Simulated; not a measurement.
## Run report: C3H9AlB2, molecular dynamics (part 1 of 3)

The run: molecular dynamics of C3H9AlB2, SMILES C[B]1C[BH][Al]1[CH3]. Method and program: RKS BLYP/def2-SVP.

The geometry comes from this level: PBE0-D4/def2-TZVP.

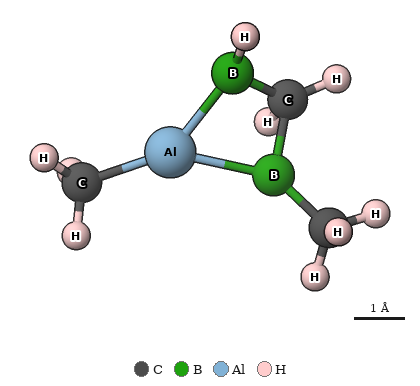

Fig. 1: The input geometry (ball-and-stick view, seen on its broad side). Sticks mark near contacts. Bond lengths as drawn: Al–B 2.10 to 2.16 Å, Al–C 1.96 Å, B–C 1.53 to 1.58 Å, B–H 1.20 Å and C–H 1.09 to 1.15 Å.

**The input**
```yaml
crystal:
  periodic: [false, false, false]
  atoms:
    - {symbol: C, position_ang: [-0.590677, -2.169234, 0.910282]}
    - {symbol: B, position_ang: [0.027804, -0.898105, 0.248102]}
    - {symbol: C, position_ang: [1.460543, -0.876798, -0.425145]}
    - {symbol: B, position_ang: [1.847012, 0.524920, 0.037580]}
    - {symbol: Al, position_ang: [-0.125029, 1.224756, -0.099323]}
    - {symbol: C, position_ang: [-1.337851, 2.661040, -0.636869]}
    - {symbol: H, position_ang: [-0.161288, -3.113407, 0.560625]}
    - {symbol: H, position_ang: [-1.679564, -2.221144, 0.857966]}
    - {symbol: H, position_ang: [-0.337955, -2.094561, 1.978906]}
    - {symbol: H, position_ang: [2.102169, -1.751959, -0.531750]}
    - {symbol: H, position_ang: [0.681314, -0.862064, -1.270918]}
    - {symbol: H, position_ang: [2.836625, 0.682452, 0.693810]}
    - {symbol: H, position_ang: [-0.947806, 3.647523, -0.373507]}
    - {symbol: H, position_ang: [-1.465829, 2.645636, -1.725319]}
    - {symbol: H, position_ang: [-2.331369, 2.550046, -0.195141]}
basis:
  gaussian: {orbitals: def2-SVP}
hamiltonian: {xc: {name: BLYP}}
md: {timestep: 2 fs, n_steps: 50, ensemble: nvt_nose_hoover, temperature: 300, initial_velocities: maxwell_boltzmann, seed: 296}
```

Launched with:
```bash
dft run in.yaml --threads 4 --pin off --events-out ev --progress --plain --max-ram 10444MiB
```

**Output**
```
Functional definition: BLYP
  name "BLYP"
  cite "Becke, Phys. Rev. A 38, 3098 (1988) doi:10.1103/PhysRevA.38.3098"
  cite "Lee, Yang & Parr, Phys. Rev. B 37, 785 (1988) doi:10.1103/PhysRevB.37.785"
  parameter beta = 0.0042
  parameter a = 0.04918
  parameter b = 0.132
  parameter c = 0.2533
  parameter d = 0.349
  exchange = b88_x(beta = beta)
  correlation = lyp_c(a = a, b = b, c = c, d = d)
1497 factors; their error is unknown
mean field evaluation 1: about -11173.4265 eV, gradient 9.3e1 eV
mean field evaluation 2: about -11109.4702 eV, gradient 1.6e2 eV
mean field evaluation 4: about -11196.0096 eV, gradient 1.7e1 eV
mean field evaluation 8: about -11196.7764 eV, gradient 1.1e-1 eV
mean field evaluation 16: about -11196.7201 eV, gradient 2.9e-3 eV
mean field -11196.72012108 eV, -411.4718750401 hartree, gradient 4.8e-5 eV, S^2 0.000000; 0 other end points of the search recorded, 0 dependent functions left out
the calculation of the forces begins
reference -11196.72051292 eV, -411.4718894402 hartree; 25, 25 occupied and 108, 108 virtual orbitals, 1497 factors
md step     0: t =     0.00 fs  T =   300.0 K  F+E_penalty+E_count = -11196.72012108 eV  E_kin = 0.504114 eV  conserved = -11196.21600708 eV  (30 SCF iters)
these checks for a lower state are left out or cut short: starts, cluster_reference, orbital_swaps, neighbouring_geometries, increment
1497 factors; their error is unknown
mean field -11196.57566658 eV, -411.4665664352 hartree, gradient 1.3e-5 eV, S^2 0.000000; 0 other end points of the search recorded, 0 dependent functions left out
the calculation of the forces begins
reference -11196.57605761 eV, -411.4665808054 hartree; 25, 25 occupied and 108, 108 virtual orbitals, 1497 factors
md step     1: t =     2.00 fs  T =   239.5 K  F+E_penalty+E_count = -11196.57566658 eV  E_kin = 0.402516 eV  conserved = -11196.17315866 eV  (30 SCF iters)
[... from here on the SCF iterations and repeated set-up lines of each step are left out, up to the last step ...]
md step     2: t =     4.00 fs  T =   217.1 K  F+E_penalty+E_count = -11196.56752564 eV  E_kin = 0.364823 eV  conserved = -11196.20277502 eV  (30 SCF iters)
md step     3: t =     6.00 fs  T =   161.9 K  F+E_penalty+E_count = -11196.45657743 eV  E_kin = 0.272092 eV  conserved = -11196.18468201 eV  (31 SCF iters)
md step     4: t =     8.00 fs  T =   146.3 K  F+E_penalty+E_count = -11196.42310180 eV  E_kin = 0.245828 eV  conserved = -11196.17766487 eV  (31 SCF iters)
md step     5: t =    10.00 fs  T =   208.7 K  F+E_penalty+E_count = -11196.55592050 eV  E_kin = 0.350714 eV  conserved = -11196.20594217 eV  (31 SCF iters)
md step     6: t =    12.00 fs  T =   204.7 K  F+E_penalty+E_count = -11196.52562914 eV  E_kin = 0.344049 eV  conserved = -11196.18280543 eV  (30 SCF iters)
md step     7: t =    14.00 fs  T =   207.0 K  F+E_penalty+E_count = -11196.54945831 eV  E_kin = 0.347874 eV  conserved = -11196.20338632 eV  (31 SCF iters)
md step     8: t =    16.00 fs  T =   180.2 K  F+E_penalty+E_count = -11196.49157582 eV  E_kin = 0.302856 eV  conserved = -11196.19114768 eV  (30 SCF iters)
md step     9: t =    18.00 fs  T =   148.4 K  F+E_penalty+E_count = -11196.42827921 eV  E_kin = 0.249297 eV  conserved = -11196.18202988 eV  (31 SCF iters)
md step    10: t =    20.00 fs  T =   187.0 K  F+E_penalty+E_count = -11196.50661357 eV  E_kin = 0.314213 eV  conserved = -11196.19619717 eV  (30 SCF iters)
md step    11: t =    22.00 fs  T =   201.5 K  F+E_penalty+E_count = -11196.52582280 eV  E_kin = 0.338562 eV  conserved = -11196.19202626 eV  (30 SCF iters)
md step    12: t =    24.00 fs  T =   225.3 K  F+E_penalty+E_count = -11196.56966271 eV  E_kin = 0.378538 eV  conserved = -11196.19705193 eV  (30 SCF iters)
md step    13: t =    26.00 fs  T =   220.0 K  F+E_penalty+E_count = -11196.56517536 eV  E_kin = 0.369722 eV  conserved = -11196.20267626 eV  (29 SCF iters)
md step    14: t =    28.00 fs  T =   151.3 K  F+E_penalty+E_count = -11196.42176373 eV  E_kin = 0.254264 eV  conserved = -11196.17587640 eV  (30 SCF iters)
md step    15: t =    30.00 fs  T =   179.0 K  F+E_penalty+E_count = -11196.48580928 eV  E_kin = 0.300794 eV  conserved = -11196.19453091 eV  (30 SCF iters)
md step    16: t =    32.00 fs  T =   187.1 K  F+E_penalty+E_count = -11196.50503342 eV  E_kin = 0.314347 eV  conserved = -11196.20157195 eV  (30 SCF iters)
md step    17: t =    34.00 fs  T =   183.1 K  F+E_penalty+E_count = -11196.46965554 eV  E_kin = 0.307715 eV  conserved = -11196.17431254 eV  (30 SCF iters)
md step    18: t =    36.00 fs  T =   234.5 K  F+E_penalty+E_count = -11196.59423354 eV  E_kin = 0.394001 eV  conserved = -11196.21439737 eV  (29 SCF iters)
md step    19: t =    38.00 fs  T =   161.0 K  F+E_penalty+E_count = -11196.43555488 eV  E_kin = 0.270548 eV  conserved = -11196.18094538 eV  (32 SCF iters)
md step    20: t =    40.00 fs  T =   134.8 K  F+E_penalty+E_count = -11196.39069864 eV  E_kin = 0.226466 eV  conserved = -11196.18159479 eV  (31 SCF iters)
md step    21: t =    42.00 fs  T =   150.6 K  F+E_penalty+E_count = -11196.44213558 eV  E_kin = 0.253002 eV  conserved = -11196.20798479 eV  (31 SCF iters)
md step    22: t =    44.00 fs  T =   121.3 K  F+E_penalty+E_count = -11196.34396417 eV  E_kin = 0.203758 eV  conserved = -11196.16057454 eV  (30 SCF iters)
md step    23: t =    46.00 fs  T =   205.9 K  F+E_penalty+E_count = -11196.53575290 eV  E_kin = 0.346070 eV  conserved = -11196.21202070 eV  (30 SCF iters)
md step    24: t =    48.00 fs  T =   207.0 K  F+E_penalty+E_count = -11196.51438389 eV  E_kin = 0.347905 eV  conserved = -11196.19140668 eV  (30 SCF iters)
md step    25: t =    50.00 fs  T =   177.6 K  F+E_penalty+E_count = -11196.44969983 eV  E_kin = 0.298388 eV  conserved = -11196.17874908 eV  (30 SCF iters)
md step    26: t =    52.00 fs  T =   203.2 K  F+E_penalty+E_count = -11196.51832495 eV  E_kin = 0.341400 eV  conserved = -11196.20696331 eV  (30 SCF iters)
md step    27: t =    54.00 fs  T =   147.3 K  F+E_penalty+E_count = -11196.39003588 eV  E_kin = 0.247574 eV  conserved = -11196.17498862 eV  (30 SCF iters)
md step    28: t =    56.00 fs  T =   170.1 K  F+E_penalty+E_count = -11196.44660758 eV  E_kin = 0.285905 eV  conserved = -11196.19560250 eV  (31 SCF iters)
md step    29: t =    58.00 fs  T =   206.7 K  F+E_penalty+E_count = -11196.50804507 eV  E_kin = 0.347268 eV  conserved = -11196.19861783 eV  (30 SCF iters)
md step    30: t =    60.00 fs  T =   175.1 K  F+E_penalty+E_count = -11196.43257562 eV  E_kin = 0.294205 eV  conserved = -11196.17928848 eV  (30 SCF iters)
md step    31: t =    62.00 fs  T =   195.7 K  F+E_penalty+E_count = -11196.48263617 eV  E_kin = 0.328766 eV  conserved = -11196.19789136 eV  (31 SCF iters)
md step    32: t =    64.00 fs  T =   149.7 K  F+E_penalty+E_count = -11196.40089537 eV  E_kin = 0.251558 eV  conserved = -11196.19634526 eV  (30 SCF iters)
md step    33: t =    66.00 fs  T =   114.0 K  F+E_penalty+E_count = -11196.30852921 eV  E_kin = 0.191583 eV  conserved = -11196.16633011 eV  (31 SCF iters)
md step    34: t =    68.00 fs  T =   181.6 K  F+E_penalty+E_count = -11196.46057274 eV  E_kin = 0.305192 eV  conserved = -11196.20755703 eV  (31 SCF iters)
md step    35: t =    70.00 fs  T =   166.4 K  F+E_penalty+E_count = -11196.39755614 eV  E_kin = 0.279568 eV  conserved = -11196.17355219 eV  (31 SCF iters)
md step    36: t =    72.00 fs  T =   214.2 K  F+E_penalty+E_count = -11196.48973499 eV  E_kin = 0.359981 eV  conserved = -11196.18913769 eV  (31 SCF iters)
md step    37: t =    74.00 fs  T =   232.4 K  F+E_penalty+E_count = -11196.53681030 eV  E_kin = 0.390442 eV  conserved = -11196.21032216 eV  (29 SCF iters)
md step    38: t =    76.00 fs  T =   146.1 K  F+E_penalty+E_count = -11196.33385821 eV  E_kin = 0.245446 eV  conserved = -11196.15630018 eV  (30 SCF iters)
md step    39: t =    78.00 fs  T =   181.2 K  F+E_penalty+E_count = -11196.44152880 eV  E_kin = 0.304488 eV  conserved = -11196.20842827 eV  (31 SCF iters)
md step    40: t =    80.00 fs  T =   162.7 K  F+E_penalty+E_count = -11196.37741566 eV  E_kin = 0.273340 eV  conserved = -11196.17922366 eV  (30 SCF iters)
md step    41: t =    82.00 fs  T =   173.6 K  F+E_penalty+E_count = -11196.38631295 eV  E_kin = 0.291683 eV  conserved = -11196.17353867 eV  (31 SCF iters)
md step    42: t =    84.00 fs  T =   248.8 K  F+E_penalty+E_count = -11196.54681283 eV  E_kin = 0.418065 eV  conserved = -11196.21246328 eV  (30 SCF iters)
md step    43: t =    86.00 fs  T =   181.0 K  F+E_penalty+E_count = -11196.39241766 eV  E_kin = 0.304066 eV  conserved = -11196.17698807 eV  (30 SCF iters)
md step    44: t =    88.00 fs  T =   150.3 K  F+E_penalty+E_count = -11196.34343313 eV  E_kin = 0.252620 eV  conserved = -11196.18329325 eV  (31 SCF iters)
md step    45: t =    90.00 fs  T =   148.4 K  F+E_penalty+E_count = -11196.34468995 eV  E_kin = 0.249322 eV  conserved = -11196.19137357 eV  (30 SCF iters)
md step    46: t =    92.00 fs  T =   119.6 K  F+E_penalty+E_count = -11196.26338725 eV  E_kin = 0.200895 eV  conserved = -11196.16171302 eV  (30 SCF iters)
md step    47: t =    94.00 fs  T =   214.9 K  F+E_penalty+E_count = -11196.45265445 eV  E_kin = 0.361072 eV  conserved = -11196.19488127 eV  (31 SCF iters)
md step    48: t =    96.00 fs  T =   247.1 K  F+E_penalty+E_count = -11196.49971688 eV  E_kin = 0.415185 eV  conserved = -11196.19346950 eV  (29 SCF iters)
md step    49: t =    98.00 fs  T =   210.5 K  F+E_penalty+E_count = -11196.41083075 eV  E_kin = 0.353776 eV  conserved = -11196.17154510 eV  (30 SCF iters)
these checks for a lower state are left out or cut short: starts, cluster_reference, orbital_swaps, neighbouring_geometries, increment
1497 factors; their error is unknown
mean field -11196.45169673 eV, -411.4620106274 hartree, gradient 1.0e-5 eV, S^2 0.000000; 0 other end points of the search recorded, 0 dependent functions left out
the calculation of the forces begins
reference -11196.45208484 eV, -411.4620248902 hartree; 25, 25 occupied and 108, 108 virtual orbitals, 1497 factors
1497 factors; their error is unknown
mean field evaluation 416: about -11196.4517 eV, gradient 1.1e-5 eV
mean field -11196.45169673 eV, -411.4620106274 hartree, gradient 1.1e-5 eV, S^2 0.000000; 1 other end points of the search recorded, 0 dependent functions left out
the calculation of the forces begins
reference -11196.45208484 eV, -411.4620248902 hartree; 25, 25 occupied and 108, 108 virtual orbitals, 1497 factors
md step    50: t =   100.00 fs  T =   218.6 K  F+E_penalty+E_count = -11196.45169673 eV  E_kin = 0.367359 eV  conserved = -11196.20400878 eV  (30 SCF iters)
```

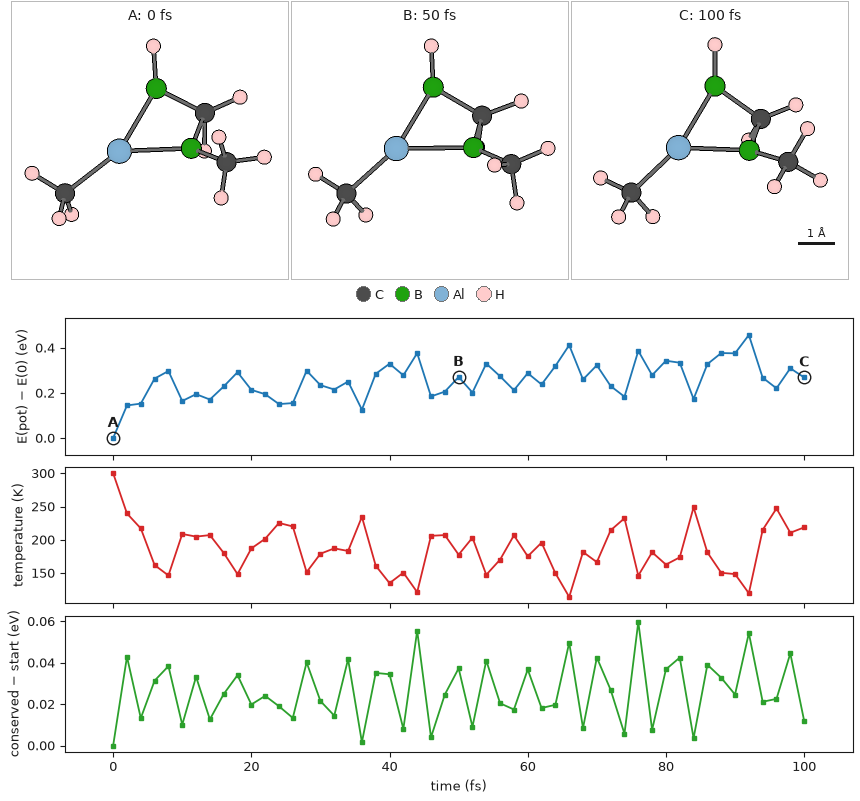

Fig. 2: Frames of the molecular dynamics (ball-and-stick, seen at a tilt) above the curves, on which the letters mark them. The trajectory kept here has 51 frames over 100 fs. The temperature starts at 300 K, ranges from 114 to 300 K and averages 182 K over the second half. The potential energy ends 0.268 eV above its first value. The conserved quantity stays within 0.06 eV. After an unweighted best fit of the last frame on the first, the root-mean-square displacement is 0.66 Å, and H9 has moved furthest (1.37 Å).

```
Total energy: -11196.45208484 eV, -411.4620248902 hartree
Atom 0 at    -0.581020    -2.187784     0.921257 Å, force    -0.499853    -0.265089    -0.543028 eV/Å
Atom 1 at    -0.066648    -0.850473     0.279439 Å, force     0.053452    -1.004707    -0.458220 eV/Å
Atom 2 at     1.282072    -0.781703    -0.571287 Å, force    -0.273478     1.007634     0.184480 eV/Å
Atom 3 at     1.927597     0.568690    -0.061349 Å, force    -0.375988     0.061446     0.267864 eV/Å
Atom 4 at    -0.125695     1.211698     0.138748 Å, force     0.410719     0.724632    -0.075028 eV/Å
Atom 5 at    -1.223371     2.545554    -0.787034 Å, force    -0.081999     0.691579    -0.327099 eV/Å
Atom 6 at     0.242942    -2.695769     1.471683 Å, force    -0.297397     0.255973     0.766764 eV/Å
Atom 7 at    -0.714925    -2.997960     0.146714 Å, force    -0.142110     0.537165    -0.184447 eV/Å
Atom 8 at    -1.585058    -2.061768     1.416017 Å, force     0.825050    -0.416708     0.328807 eV/Å
Atom 9 at     1.896185    -1.641962    -0.784473 Å, force     0.510487    -1.020339    -0.255949 eV/Å
Atom 10 at     1.031122    -0.292106    -1.571048 Å, force    -0.149940    -0.074945     0.030541 eV/Å
Atom 11 at     3.095974     0.746239     0.141469 Å, force     0.340974     0.025108     0.014033 eV/Å
Atom 12 at    -0.762335     3.563578    -1.035528 Å, force    -0.515379    -0.911691     0.403869 eV/Å
Atom 13 at    -1.480359     2.056403    -1.755121 Å, force     0.066582     0.046017    -0.131190 eV/Å
Atom 14 at    -2.213277     2.639186    -0.282772 Å, force     0.128880     0.343924    -0.021397 eV/Å
Dipole moment:    -0.125796    -0.130867    -0.050426 e Å
```

**Trajectory as extended XYZ (Å, eV, eV/Å), 31 of the 51 frames kept, from step=0 to step=50**
```
15
Properties=species:S:1:pos:R:3:forces:R:3 step=0 time_fs=0.0 energy=-11196.72012 temperature=300.0
C    -0.5907   -2.1692    0.9103    0.0457   0.1713  -0.1411
B     0.0278   -0.8981    0.2481   -0.1841   0.0902   0.0247
C     1.4605   -0.8768   -0.4251    0.0827   0.0751   0.0096
B     1.8470    0.5249    0.0376   -0.0286   0.2726  -0.1193
Al   -0.1250    1.2248   -0.0993    0.0451   0.0386   0.1182
C    -1.3379    2.6610   -0.6369    0.1556  -0.1923   0.0904
H    -0.1613   -3.1134    0.5606    0.2107  -0.4964  -0.1594
H    -1.6796   -2.2211    0.8580   -0.5682  -0.0405  -0.0078
H    -0.3380   -2.0946    1.9789    0.1143   0.0236   0.5217
H     2.1022   -1.7520   -0.5317    0.3498  -0.4627  -0.0800
H     0.6813   -0.8621   -1.2709   -0.1546  -0.0151  -0.2936
H     2.8366    0.6825    0.6938    0.3244   0.0740   0.2422
H    -0.9478    3.6475   -0.3735    0.1941   0.5053   0.1240
H    -1.4658    2.6456   -1.7253   -0.0745   0.0052  -0.5429
H    -2.3314    2.5500   -0.1951   -0.5121  -0.0489   0.2133
15
Properties=species:S:1:pos:R:3:forces:R:3 step=2 time_fs=4.0 energy=-11196.56753 temperature=217.1
C    -0.5851   -2.1866    0.9065   -1.2803  -0.2318  -0.5142
B     0.0365   -0.8915    0.2757   -0.3549  -0.1475   0.1302
C     1.4419   -0.8773   -0.4369    0.8728   0.3730   0.2821
B     1.8610    0.5450    0.0189   -0.1962   0.0838   0.0669
Al   -0.1254    1.2248   -0.0818    0.1134  -0.0491   0.0270
C    -1.3300    2.6461   -0.6489   -0.7122   0.4081  -1.0881
H    -0.1663   -3.1400    0.4549   -0.0086   0.4465   0.9478
H    -1.7217   -2.2622    0.8074    0.8561   0.1955  -0.0429
H    -0.4625   -2.0087    2.0090    0.3746  -0.6427  -0.1700
H     2.1178   -1.7282   -0.5821    0.1679  -0.4030   0.0459
H     0.6392   -0.9338   -1.2461   -0.2693   0.1955  -0.5004
H     2.8309    0.7527    0.7353   -0.0548  -0.2097  -0.2116
H    -0.8572    3.6227   -0.4164   -0.1445   0.1143   0.1195
H    -1.4908    2.6766   -1.7860    0.2325  -0.1850   0.9144
H    -2.3652    2.6091   -0.2178    0.4032   0.0521  -0.0067
```

The run behind this (15 atoms in its input) took 52 s on 4 threads of Intel Xeon 6975P-C. The host was shared, so the time is rough. The program was a development build.
